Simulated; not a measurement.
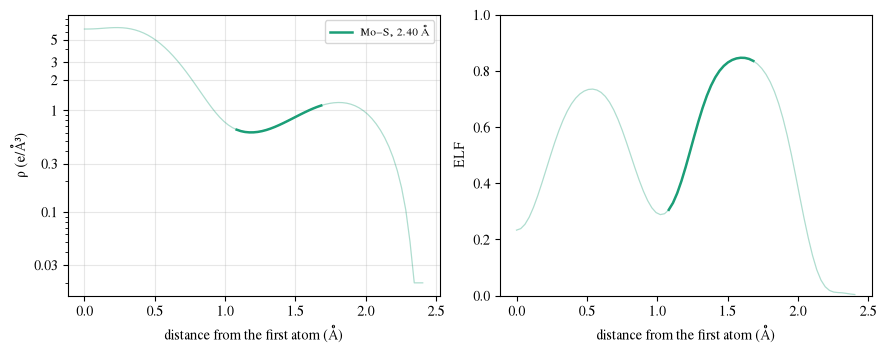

MoS2. Valence electron density and electron localisation function along straight lines between neighbouring atoms. Thin, pale parts lie inside the atomic spheres.

Space group P6₃/mmc; computed pressure about 3 GPa in this cell; computed without spin polarisation.

The calculation used DFT PBE, plane waves, PAW.

Core electrons are frozen (PAW), and the valence fields are smoothed inside the atomic spheres.

What can be read from the curves?

Answer. Mo–S (2.40 Å): the density is about 0.61 e/Å³ at the midpoint; the ELF peaks at about 0.85 in the valence shell of S, 0.8 Å from its nucleus, and is about 0.45 at the midpoint.

The run behind this (6 atoms in its input) took 16 s of wall time on one thread of Arm Neoverse V1. The host was shared, and the program was a development build.
